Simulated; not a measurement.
# BSi+ (triplet): from Hartree-Fock to the top rungs at distance Si1–B2 = 2.954 Å, cc-pVDZ, part 2 of 2

Gaussian basis; cc-pVDZ, core rule «outside noble gas», up to 6 orbitals frozen. The steps go on from the part before.

## 12. CASSCF and NEVPT2, 6 electrons in 8 orbitals

in.yaml reads:

```yaml
crystal:
  periodic: [false, false, false]
  atoms:
    - {symbol: Si, position_ang: [0.000000, 0.000000, 0.000000]}
    - {symbol: B, position_ang: [0.000000, 0.000000, 2.954000]}
basis:
  gaussian: {orbitals: cc-pVDZ}
total_charge: 1
magnetization: {spin_polarized: false, initial_magnetization: 2}
correlation: {method: sc_nevpt2, electrons: outside_noble_gas, active_space: {window: {electrons: 6, orbitals: 8}, shells: [{species: B, l: s, shell: 2}, {species: B, l: p, shell: 2}, {species: Si, l: s, shell: 3}, {species: Si, l: p, shell: 3}]}}
```

Command:

```
$ dft run in.yaml --threads 1 --pin off --events-out ev --progress --plain --max-ram 2393MiB
```

What it wrote (excerpt; [...] marks lines left out):

```text
Functional definition: HF
  name "HF"
  cite "Fock, Z. Phys. 61, 126 (1930) doi:10.1007/BF01340294"
  parent pbe
[...]
570 factors; integrals over basis functions are off by at most 1.6e-7 eV
[...]
mean field -8520.85435827 eV, -313.1356220237 hartree, gradient 5.7e-6 eV, S^2 2.000000; 15 other end points of the search recorded, 0 dependent functions left out
reference -8520.85435827 eV, -313.1356220237 hartree; 10, 8 occupied and 22, 24 virtual orbitals, 570 factors
state -8522.73704565 eV, -313.2048095089 hartree
state -8522.73704565 eV, -313.2048095089 hartree; corrected -8524.08349418 eV, -313.2542905798 hartree
Total energy: -8524.08349418 eV, -313.2542905798 hartree
Checks for a lower state left out: starts, orbital_swaps
```

It took 2.7 s on 1 thread of Arm Neoverse V1, shared host.

From the report: 784 determinants; active occupations 1.95, 1.87, 0.99, 0.99, 0.06, 0.06, 0.05, 0.04.

## 13. Full CI

in.yaml reads:

```yaml
crystal:
  periodic: [false, false, false]
  atoms:
    - {symbol: Si, position_ang: [0.000000, 0.000000, 0.000000]}
    - {symbol: B, position_ang: [0.000000, 0.000000, 2.954000]}
basis:
  gaussian: {orbitals: cc-pVDZ}
total_charge: 1
magnetization: {spin_polarized: false, initial_magnetization: 2}
correlation: {method: fci, electrons: outside_noble_gas}
```

Same command.

What it wrote (excerpt; [...] marks lines left out):

```text
Functional definition: HF
  name "HF"
  cite "Fock, Z. Phys. 61, 126 (1930) doi:10.1007/BF01340294"
  parent pbe
[...]
570 factors; integrals over basis functions are off by at most 1.6e-7 eV
[...]
mean field -8520.85435827 eV, -313.1356220237 hartree, gradient 5.7e-6 eV, S^2 2.000000; 15 other end points of the search recorded, 0 dependent functions left out
[...]
determinant -8520.85435827 eV, -313.1356220237 hartree, with singles and doubles -8524.37793657 eV, -313.2651111379 hartree
determinant -8519.86550716 eV, -313.0992824160 hartree, with singles and doubles -8523.33074184 eV, -313.2266274414 hartree
6 core orbitals not correlated: weight in the atoms' cores, before any rotation towards them, 1.000 or more for the frozen orbitals, at most 0.000 for the correlated occupied ones
reference -8520.85435827 eV, -313.1356220237 hartree; 4, 2 occupied and 22, 24 virtual orbitals, 570 factors
state -8524.52566333 eV, -313.2705399965 hartree
Total energy: -8524.52566333 eV, -313.2705399965 hartree
```

Wall time 20 s (1 thread of Arm Neoverse V1, shared host).

From the report: 1,689,856 determinants, symmetry B1.

## 14. Natural occupations

Natural occupations of the FCI state about the gap (report; correlated orbitals 1 to 10): 1.913, 1.858, 0.968, 0.966, 0.068, 0.064, 0.052, 0.043, 0.011, 0.011. The count of effectively unpaired electrons, Σ n²(2 − n)², is 2.15; a single determinant of this spin has 2.

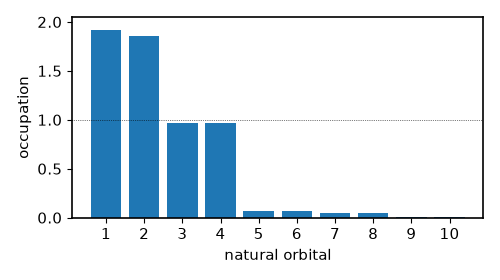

Natural occupations of the FCI state.

## 15. Misses and costs

The yardstick is full CI for this spin, exact in this basis with these frozen cores. Rows without a time come out of other runs: HF, MP2 and CCSD of CCSD(T), CCSDT of CCSDT(Q), CASSCF and MRCISD of the multireference runs.

Differences are taken before rounding.

```
          method  energy from the lowest RHF (meV)  from FCI (meV)   time
             RHF                               0.0         +3671.3       
             UHF                            -254.3         +3417.0       
            RMP2                           -2390.4         +1281.0       
            UMP2                           -2383.7         +1287.6       
            CISD                           -3316.9          +354.4  1.1 s
           RCCSD                           -3522.1          +149.2       
           UCCSD                           -3531.0          +140.3       
        RCCSD(T)                           -3617.7           +53.6  2.4 s
        UCCSD(T)                           -3617.6           +53.7  1.9 s
         BCCD(T)                           -3620.9           +50.4  2.6 s
          RCCSDT                           -3665.2            +6.1       
          UCCSDT                           -3665.3            +6.0       
       RCCSDT(Q)                           -3670.5            +0.8  6.5 s
       UCCSDT(Q)                           -3670.7            +0.6  5.5 s
     CASSCF pair                            -526.8         +3144.5       
     NEVPT2 pair                           -2496.7         +1174.6  2.5 s
  CASSCF valence                           -1882.7         +1788.6       
  NEVPT2 valence                           -3229.1          +442.2  2.7 s
  MRCISD valence                           -3603.5           +67.8       
MRCISD+Q valence                           -3698.9           -27.6  3.4 s
             FCI                           -3671.3               0   20 s
```

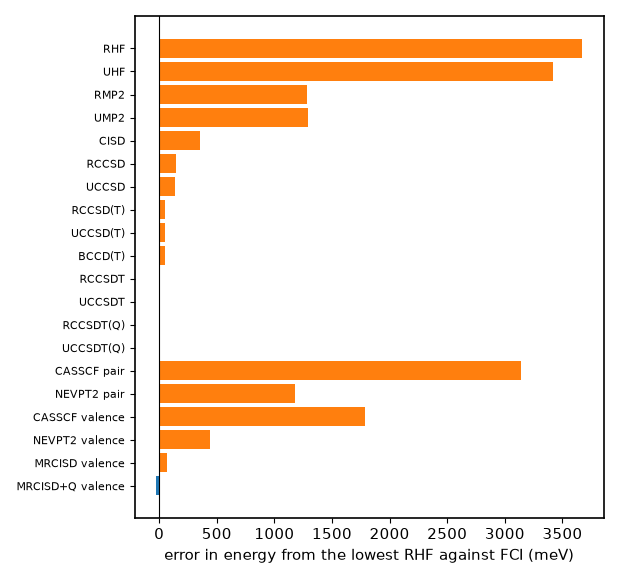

How far each level lands from FCI.

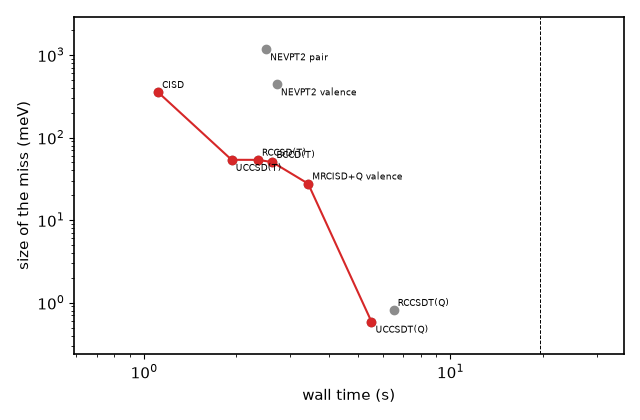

Accuracy for the time spent; red marks the levels that beat every quicker one drawn (of those quicker than the yardstick), and the dashed line is the time of FCI. Times are from a shared host.

Not comparable, so not listed: CASSCF and MRCISD+Q, 4 electrons in 4 orbitals (they don't share determinant, frozen orbitals or solution with the rows shown, or repeat one).

## 16. Results

This closing draws on all 2 parts.

| quantity | value |
| --- | --- |
| FCI below the RHF energy | -3.6713 eV |
| RMP2 from FCI | +1281.0 meV |
| UMP2 from FCI | +1287.6 meV |
| RCCSD from FCI | +149.2 meV |
| RCCSD(T) from FCI | +53.6 meV |
| UCCSD(T) from FCI | +53.7 meV |
| RCCSDT(Q) from FCI | +0.8 meV |
| UCCSDT(Q) from FCI | +0.6 meV |
| NEVPT2 pair from FCI | +1174.6 meV |
| NEVPT2 valence from FCI | +442.2 meV |
| MRCISD+Q valence from FCI | -27.6 meV |
| levels within 1 kcal/mol (43 meV) | RCCSDT, UCCSDT, RCCSDT(Q), UCCSDT(Q), MRCISD+Q valence |
| T1 diagnostic | 0.048 |
| effectively unpaired electrons | 2.15 |

In words: RCCSD(T) lands +53.6 meV from the yardstick (1.5 % of the correlation energy). MRCISD+Q valence falls below full CI: the +Q correction isn't variational, and the cores differ from full CI's. The occupations are near whole numbers, but T1 = 0.048 shows that the orbitals relax strongly. Of the multireference levels listed MRCISD+Q valence comes nearest in total energy (-27.6 meV), which doesn't show that its space is the better one. These misses are within one basis, not against nature; the frozen cores of restricted and unrestricted runs differ, which can shift their rows.

For cost: UCCSDT(Q) gets within 0.6 meV in 5.5 s, where FCI took 20 s; the quickest level in the cost chart, CISD, takes 1.1 s and misses by 354.4 meV.
